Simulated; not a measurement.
## Ga$_{27}$Sb$_{26}$: geometry relaxation (part 1 of 4)

System: Ga$_{27}$Sb$_{26}$ (defect cell, 53 atoms in the cell).
Method: DFT PBE, scalar-relativistic, plane waves, PAW, spin-polarised.

The structure derives from an entry of the Crystallography Open Database.

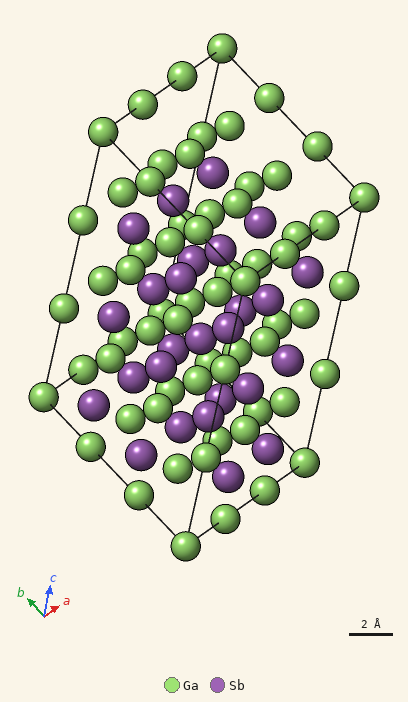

The structure as given in the input (spheres-only view of the cell of the calculation, seen at an oblique angle). An atom can appear more than once, as a periodic image.

Input:
```yaml
crystal:
  lattice:
    - [0.0, 9.177, 9.177]
    - [9.177, 0.0, 9.177]
    - [9.177, 9.177, 0.0]
  atoms:
    - { symbol: Ga, position: [0.0057458365, 0.0015759026, -0.0028845926], spin: 0.5 }
    - { symbol: Ga, position: [0.0031296702, -0.0021871574, 0.3347366024], spin: 0.5 }
    - { symbol: Ga, position: [0.0, 0.0, 0.666667] }
    - { symbol: Ga, position: [0.0010781617, 0.3306764148, 0.0060085205], spin: 0.5 }
    - { symbol: Ga, position: [0.0, 0.333333, 0.333333] }
    - { symbol: Ga, position: [0.0, 0.333333, 0.666667] }
    - { symbol: Ga, position: [0.0, 0.666667, 0.0] }
    - { symbol: Ga, position: [0.0, 0.666667, 0.333333] }
    - { symbol: Ga, position: [0.0, 0.666667, 0.666667] }
    - { symbol: Ga, position: [0.3340369028, -0.0018374423, -0.0013723562], spin: 0.5 }
    - { symbol: Ga, position: [0.333333, 0.0, 0.333333] }
    - { symbol: Ga, position: [0.333333, 0.0, 0.666667] }
    - { symbol: Ga, position: [0.333333, 0.333333, 0.0] }
    - { symbol: Ga, position: [0.333333, 0.333333, 0.333333] }
    - { symbol: Ga, position: [0.333333, 0.333333, 0.666667] }
    - { symbol: Ga, position: [0.333333, 0.666667, 0.0] }
    - { symbol: Ga, position: [0.333333, 0.666667, 0.333333] }
    - { symbol: Ga, position: [0.333333, 0.666667, 0.666667] }
    - { symbol: Ga, position: [0.666667, 0.0, 0.0] }
    - { symbol: Ga, position: [0.666667, 0.0, 0.333333] }
    - { symbol: Ga, position: [0.666667, 0.0, 0.666667] }
    - { symbol: Ga, position: [0.666667, 0.333333, 0.0] }
    - { symbol: Ga, position: [0.666667, 0.333333, 0.333333] }
    - { symbol: Ga, position: [0.666667, 0.333333, 0.666667] }
    - { symbol: Ga, position: [0.666667, 0.666667, 0.0] }
    - { symbol: Ga, position: [0.666667, 0.666667, 0.333333] }
    - { symbol: Ga, position: [0.666667, 0.666667, 0.666667] }
    - { symbol: Sb, position: [0.083333, 0.083333, 0.416667] }
    - { symbol: Sb, position: [0.083333, 0.083333, 0.75] }
    - { symbol: Sb, position: [0.083333, 0.416667, 0.083333] }
    - { symbol: Sb, position: [0.083333, 0.416667, 0.416667] }
    - { symbol: Sb, position: [0.083333, 0.416667, 0.75] }
    - { symbol: Sb, position: [0.083333, 0.75, 0.083333] }
    - { symbol: Sb, position: [0.083333, 0.75, 0.416667] }
    - { symbol: Sb, position: [0.083333, 0.75, 0.75] }
    - { symbol: Sb, position: [0.416667, 0.083333, 0.083333] }
    - { symbol: Sb, position: [0.416667, 0.083333, 0.416667] }
    - { symbol: Sb, position: [0.416667, 0.083333, 0.75] }
    - { symbol: Sb, position: [0.416667, 0.416667, 0.083333] }
    - { symbol: Sb, position: [0.416667, 0.416667, 0.416667] }
    - { symbol: Sb, position: [0.416667, 0.416667, 0.75] }
    - { symbol: Sb, position: [0.416667, 0.75, 0.083333] }
    - { symbol: Sb, position: [0.416667, 0.75, 0.416667] }
    - { symbol: Sb, position: [0.416667, 0.75, 0.75] }
    - { symbol: Sb, position: [0.75, 0.083333, 0.083333] }
    - { symbol: Sb, position: [0.75, 0.083333, 0.416667] }
    - { symbol: Sb, position: [0.75, 0.083333, 0.75] }
    - { symbol: Sb, position: [0.75, 0.416667, 0.083333] }
    - { symbol: Sb, position: [0.75, 0.416667, 0.416667] }
    - { symbol: Sb, position: [0.75, 0.416667, 0.75] }
    - { symbol: Sb, position: [0.75, 0.75, 0.083333] }
    - { symbol: Sb, position: [0.75, 0.75, 0.416667] }
    - { symbol: Sb, position: [0.75, 0.75, 0.75] }
magnetization:
  spin_polarized: true
basis:
  ecutwfc: 420
  fft_grid_basis: typed
kpoints:
  mp_grid: { grid: [1, 1, 1] }
hamiltonian:
  xc: pbe
  pseudopotentials: { kind: paw }
scf:
  occupations: { method: gaussian, width: 0.05 }
output:
  forces: true
  stress: false
  eigenvalues: false
  bader: false
  write_density: false
  volumetric_format: npy
  populations: true
relax:
  adjacent_minimum: "off"
  max_steps: 30
  f_tol: 0.05
```

Hardware: 8 threads of Arm Neoverse N1, 98 GiB of memory available, shared host.

Launch command:
```bash
dft run input.yaml --threads 8 --pin off --max-ram 16384MiB --backend cpu --events-out ev --progress --plain --runs-dir out
```

What the program printed:
```
settings of this run that can trade accuracy for cost: output.eigenvalues: false. Do not mix this run's numbers with those of runs without the same settings; the input reference describes each key
Engine: dft, aarch64-unknown-linux-gnu
Pseudopotentials: kind: paw
Pseudopotential: Ga, paw, valence charge 13, recommended cutoff 420 eV (normal), Ga.paw
Pseudopotential: Sb, paw, valence charge 15, recommended cutoff 420 eV (normal), Sb.paw
Functional definition: PBE
  parameter kappa = 0.804
  parameter beta = 0.06672455060314922
  exchange = pbe_x(kappa = kappa, mu = beta*pi^2/3)
  correlation = pbe_c(beta = beta)
Crystal: 53 atoms, lattice volume = 1545.725 Å³
Basis set: ecut = 420 eV, 30395 PW (Γ), exchange–correlation on 180×180×180 points (8 copies of the dense FFT grid, shifted against one another)
Bands: 446, of which v1, the nominal top of the filled ones, is band 371 counted from 1 (370 counted from 0)
Symmetry: 1 space group operations
Space group: P1 (ITA 1), of the structure as read, at distance tolerance 1.2e-4 Å
Magnetic group: BNS 1.1 (UNI 1), of the structure as read, at distance tolerance 1.2e-4 Å
k-points: 1
Non-local potential: Ga, projectors of the file, l = 0: 2, l = 1: 2, l = 2: 3, l = 3: 1
Non-local potential: Sb, projectors of the file, l = 0: 2, l = 1: 2, l = 2: 2, l = 3: 2
PAW form: soft (Blöchl's): semilocal exchange-correlation on the pseudo side does not see the compensation charge
PAW one-centre angular grid: Ga, 590 points (default); XC on 64 Gauss nodes
PAW one-centre angular grid: Sb, 590 points (default); XC on 64 Gauss nodes
Initial density: superposition of atomic densities (chi_scale 0.1, normalization cell)
Starting moments: Σ|m| = 2 μB on 4 of 53 sites
Initial wavefunctions: pseudopotential atomic-orbital guess
Functional: x = pbe(κ = 0.804, μ = 0.2195149727645171), c = pbe(β = 0.06672455060314922)
iter 1 solved again at ethr=1.91e-3 eV; its pass at ethr=3.10e-3 eV (dr2=1.41e1 eV) is discarded
SCF iter   1: F=—  HF=-270732.004148 eV  |F-HF|=—  |Δ(HF+E_count)|=         —  Δρ=1.90e-2 (↑1.87e-2 ↓1.90e-2)  dr2=1.42e1  dr2_m=2.00e0  M=0.091 μB ∫|m|=0.247 μB  β_m=0.30  ethr=1.91e-3  ⟨swp⟩=3.0  Hψ=4332  notcnv=0
preconditioner: auto → Kerker (q_TF=auto, 2.414 Å⁻¹)  [metal: Δε(μ)=0.008 eV  Ē_g=13.443 eV  σ=0.050 eV  W_gap=0.09  n_scr=338 (ndim 8)  ℏωp=20.7 eV  f_vac=0.018  D(μ)=22.42/eV (n_scr^D=112)]
spin=Collinear: Kerker preconditioning applied to the charge; magnetization (m = ρ↑ − ρ↓) channel mixes plain (no charge-response kernel on spin).
SCF iter   2: F=—  HF=-270731.287395 eV  |F-HF|=—  |Δ(HF+E_count)|=   7.17e-1  Δρ=1.47e-2 (↑1.41e-2 ↓1.47e-2)  dr2=9.43e0  dr2_m=9.98e-1  M=0.074 μB ∫|m|=0.197 μB  β_m=0.30  ethr=1.91e-3  ⟨swp⟩=1.0  Hψ=892  notcnv=0
SCF iter   3: F=—  HF=-270730.169358 eV  |F-HF|=—  |Δ(HF+E_count)|=    1.12e0  Δρ=6.55e-3 (↑6.30e-3 ↓6.55e-3)  dr2=9.21e-1  dr2_m=4.96e-1  M=0.061 μB ∫|m|=0.161 μB  β_m=0.30  ethr=1.27e-3  ⟨swp⟩=5.0  Hψ=1589  notcnv=0
SCF iter   4: F=—  HF=-270730.146846 eV  |F-HF|=—  |Δ(HF+E_count)|=   2.25e-2  Δρ=4.88e-3 (↑4.88e-3 ↓4.36e-3)  dr2=3.87e-1  dr2_m=2.47e-1  M=0.050 μB ∫|m|=0.129 μB  β_m=0.30  ethr=1.24e-4  ⟨swp⟩=2.0  Hψ=1522  notcnv=0  defer=134
SCF iter   5: F=—  HF=-270730.294303 eV  |F-HF|=—  |Δ(HF+E_count)|=   1.47e-1  Δρ=3.32e-3 (↑3.32e-3 ↓3.00e-3)  dr2=8.78e-2  dr2_m=1.23e-1  M=0.042 μB ∫|m|=0.105 μB  β_m=0.30  ethr=5.22e-5  ⟨swp⟩=2.0  Hψ=982  notcnv=0  defer=134
SCF iter   6: F=—  HF=-270730.354002 eV  |F-HF|=—  |Δ(HF+E_count)|=   5.97e-2  Δρ=2.30e-3 (↑1.99e-3 ↓2.30e-3)  dr2=1.64e-2  dr2_m=6.10e-2  M=0.035 μB ∫|m|=0.085 μB  β_m=0.30  ethr=1.19e-5  ⟨swp⟩=2.0  Hψ=1252  notcnv=0  defer=134
SCF iter   7: F=—  HF=-270730.374302 eV  |F-HF|=—  |Δ(HF+E_count)|=   2.03e-2  Δρ=1.51e-3 (↑1.44e-3 ↓1.51e-3)  dr2=3.98e-3  dr2_m=3.03e-2  M=0.029 μB ∫|m|=0.069 μB  β_m=0.30  ethr=2.21e-6  ⟨swp⟩=2.0  Hψ=1634  notcnv=0  defer=136
Mixer restart at iter 7: flushing history
spin-set hold released at iteration 7 (site moments contracting): the magnetisation degrees of freedom join the quasi-Newton model from the next iteration; the mixer history was flushed
SCF iter   8: F=—  HF=-270730.376767 eV  |F-HF|=—  |Δ(HF+E_count)|=   2.47e-3  Δρ=1.06e-3 (↑1.03e-3 ↓1.06e-3)  dr2=3.17e-3  dr2_m=1.51e-2  M=0.025 μB ∫|m|=0.057 μB  β_m=0.65  ethr=5.38e-7  ⟨swp⟩=2.0  Hψ=978  notcnv=0  defer=136
SCF iter   9: F=—  HF=-270730.380392 eV  |F-HF|=—  |Δ(HF+E_count)|=   3.63e-3  Δρ=5.53e-5 (↑5.53e-5 ↓5.33e-5)  dr2=1.12e-3  dr2_m=3.34e-6  M=0.010 μB ∫|m|=0.018 μB  β_m=0.62  ethr=4.28e-7  ⟨swp⟩=2.0  Hψ=1238  notcnv=0  defer=136
SCF iter  10: F=—  HF=-270730.380459 eV  |F-HF|=—  |Δ(HF+E_count)|=   6.66e-5  Δρ=4.58e-5 (↑3.97e-5 ↓4.58e-5)  dr2=8.63e-4  dr2_m=2.28e-6  M=0.007 μB ∫|m|=0.013 μB  β_m=0.79  ethr=1.51e-7  ⟨swp⟩=2.0  Hψ=1218  notcnv=0  defer=136
SCF iter  11: F=—  HF=-270730.380562 eV  |F-HF|=—  |Δ(HF+E_count)|=   1.03e-4  Δρ=2.52e-5 (↑2.52e-5 ↓2.43e-5)  dr2=4.12e-4  dr2_m=2.48e-7  M=0.003 μB ∫|m|=0.005 μB  β_m=0.90  ethr=1.16e-7  ⟨swp⟩=2.0  Hψ=916  notcnv=0  defer=136
SCF iter  12: F=-270730.380541 eV  HF=-270730.380566 eV  |F-HF|=2.46e-5  |Δ(HF+E_count)|=   3.67e-6  Δρ=8.06e-6 (↑8.03e-6 ↓8.06e-6)  dr2=3.58e-5  dr2_m=7.31e-8  M=-0.002 μB ∫|m|=0.003 μB  ethr=8.43e-9  ⟨swp⟩=2.0  Hψ=2400  notcnv=0
WARN: the starting moments were not kept: the SCF closed with an absolute magnetisation of 3.0e-3 μB, where they sum to 2 μB in size (4 sites). That is at most 0.1 of that sum. Measured as dr2_m measures the in/out step, that magnetisation stands 5.0e-8 eV from none, at or under the dr2_threshold of 6.3e-5 eV: it is no larger than a step whose dr2_m would equal this threshold. The system may hold no moment; this SCF shows only that its start led to no more than that. To try another start: raise the starting moments (crystal.atoms[].spin, magnetization.per_species, magnetization.initial_magnetization, or on a non-collinear deck that types none of these the spinor_matrix: blocks that start its atoms; where the total moment is fixed, keep their sum and leave initial_magnetization as it is; typed ones take the place of any that the run laid by itself, positive ones on a crystal's lanthanoids without a Hubbard term where scf.initial_density.shell_occupations: [] is typed) or, if the notice of its spin-set hold's release reads "site moments contracting" or "site moments show no strong build", lengthen the hold (scf.mixing.spin_hold: { on: { confirm: 4 } }). Each may lead to a state that holds a moment. A second SCF, from the converged charge density, with the starting moments and any scf.initial_density.shell_occupations laid on it anew, would have followed, and was not run: the deck does not ask for one (magnetization.retry_lost_moments is false, the default). To let it run, set magnetization.retry_lost_moments: true and run the deck again, where that key's refused combinations let it; where memory then withholds it, that run's warning says so.
SCF 1 converged in 12 iterations: F = -270730.380541 eV  dr2 = 3.58e-5
  greatest PAW one-centre occupation: 0.995 electrons in one spin orbital (limit 2), on the Sb atom at site 29 (counted from 0), in its partial waves of l = 2
relax step   1: F+E_penalty+E_count = -270730.38054110 eV  Δ(F+E_penalty+E_count) = +0.000e0 eV  max|allowed force component| = 3.653e-1 eV/Å  Δτ_max = 0.0000 Å  (12 SCF iters, dr2 threshold 6.25e-5 eV, accepted)
Initial density: handed on by an earlier stage of this run
Starting moments: Σ|m| = 2 μB on 4 of 53 sites; this step starts from the density that it was given
Initial wavefunctions: those handed on with the density
iter 1 solved again at ethr=1.96e-5 eV; its pass at ethr=3.10e-3 eV (dr2=1.46e-1 eV) is discarded
SCF iter   1: F=—  HF=-270730.172619 eV  |F-HF|=—  |Δ(HF+E_count)|=         —  Δρ=5.61e-3 (↑3.72e-3 ↓5.61e-3)  dr2=1.53e-1  dr2_m=2.78e-1  M=-0.033 μB ∫|m|=0.110 μB  β_m=0.30  ethr=1.96e-5  ⟨swp⟩=2.0  Hψ=2572  notcnv=0  defer=136
preconditioner: auto → Kerker (q_TF=auto, 2.414 Å⁻¹)  [metal: Δε(μ)=0.003 eV  Ē_g=13.713 eV  σ=0.050 eV  W_gap=0.03  n_scr=338 (ndim 8)  ℏωp=20.7 eV  f_vac=0.110  D(μ)=22.55/eV (n_scr^D=112)]
spin=Collinear: Kerker preconditioning applied to the charge; magnetization (m = ρ↑ − ρ↓) channel mixes plain (no charge-response kernel on spin).
SCF iter   2: F=—  HF=-270730.279812 eV  |F-HF|=—  |Δ(HF+E_count)|=   1.07e-1  Δρ=3.95e-3 (↑2.65e-3 ↓3.95e-3)  dr2=1.00e-1  dr2_m=1.38e-1  M=-0.029 μB ∫|m|=0.088 μB  β_m=0.65  ethr=1.96e-5  ⟨swp⟩=2.0  Hψ=760  notcnv=0  defer=136
SCF iter   3: F=—  HF=-270730.382323 eV  |F-HF|=—  |Δ(HF+E_count)|=   1.03e-1  Δρ=2.08e-4 (↑2.08e-4 ↓2.03e-4)  dr2=1.56e-2  dr2_m=7.22e-5  M=-0.013 μB ∫|m|=0.025 μB  β_m=0.79  ethr=1.35e-5  ⟨swp⟩=2.0  Hψ=1505  notcnv=0  defer=136
SCF iter   4: F=—  HF=-270730.381646 eV  |F-HF|=—  |Δ(HF+E_count)|=   6.77e-4  Δρ=1.43e-4 (↑1.30e-4 ↓1.43e-4)  dr2=5.55e-3  dr2_m=1.77e-5  M=-0.006 μB ∫|m|=0.011 μB  β_m=0.69  ethr=2.11e-6  ⟨swp⟩=2.0  Hψ=1238  notcnv=0  defer=136
SCF iter   5: F=—  HF=-270730.381079 eV  |F-HF|=—  |Δ(HF+E_count)|=   5.67e-4  Δρ=6.66e-5 (↑6.66e-5 ↓5.94e-5)  dr2=2.04e-3  dr2_m=3.82e-6  M=-0.002 μB ∫|m|=0.004 μB  β_m=0.74  ethr=7.49e-7  ⟨swp⟩=2.0  Hψ=1374  notcnv=0  defer=136
SCF iter   6: F=—  HF=-270730.380873 eV  |F-HF|=—  |Δ(HF+E_count)|=   2.06e-4  Δρ=4.30e-5 (↑4.30e-5 ↓3.97e-5)  dr2=4.93e-4  dr2_m=1.22e-6  M=0.001 μB ∫|m|=0.004 μB  β_m=0.87  ethr=2.76e-7  ⟨swp⟩=2.0  Hψ=1238  notcnv=0  defer=136
SCF iter   7: F=—  HF=-270730.380879 eV  |F-HF|=—  |Δ(HF+E_count)|=   5.28e-6  Δρ=1.43e-5 (↑1.43e-5 ↓1.37e-5)  dr2=5.87e-5  dr2_m=7.03e-8  M=0.001 μB ∫|m|=0.002 μB  β_m=0.93  ethr=6.66e-8  ⟨swp⟩=2.0  Hψ=940  notcnv=0  defer=136
SCF iter   8: F=—  HF=-270730.380896 eV  |F-HF|=—  |Δ(HF+E_count)|=   1.77e-5  Δρ=1.11e-5 (↑1.11e-5 ↓1.10e-5)  dr2=1.30e-5  dr2_m=4.66e-9  M=0.001 μB ∫|m|=0.001 μB  β_m=0.77  ethr=7.93e-9  ⟨swp⟩=2.0  Hψ=1238  notcnv=0  defer=136
SCF iter   9: F=-270730.380892 eV  HF=-270730.380893 eV  |F-HF|=1.19e-6  |Δ(HF+E_count)|=   3.75e-6  Δρ=5.03e-6 (↑4.82e-6 ↓5.03e-6)  dr2=4.13e-6  dr2_m=4.61e-9  M=0.000 μB ∫|m|=0.001 μB  ethr=1.13e-9  ⟨swp⟩=3.0  Hψ=2122  notcnv=0
the starting moments were not kept: the SCF closed with an absolute magnetisation of 5.4e-4 μB, where they sum to 2 μB in size (4 sites). That is at most 0.1 of that sum. Measured as dr2_m measures the in/out step, that magnetisation stands 1.7e-9 eV from none, at or under the dr2_threshold of 8.3e-6 eV: it is no larger than a step whose dr2_m would equal this threshold.
SCF 2 converged in 9 iterations: F = -270730.380892 eV  dr2 = 4.13e-6
  greatest PAW one-centre occupation: 0.995 electrons in one spin orbital (limit 2), on the Sb atom at site 44 (counted from 0), in its partial waves of l = 2
relax step   2: F+E_penalty+E_count = -270730.38089154 eV  Δ(F+E_penalty+E_count) = -3.504e-4 eV  max|allowed force component| = 3.525e-1 eV/Å  Δτ_max = 0.1374 Å  (9 SCF iters, dr2 threshold 8.34e-6 eV, accepted)
```

Timing: the run behind this (53 atoms in its input) took 2 min on 8 threads of Arm Neoverse N1. The machine was shared, and the program was a development build.
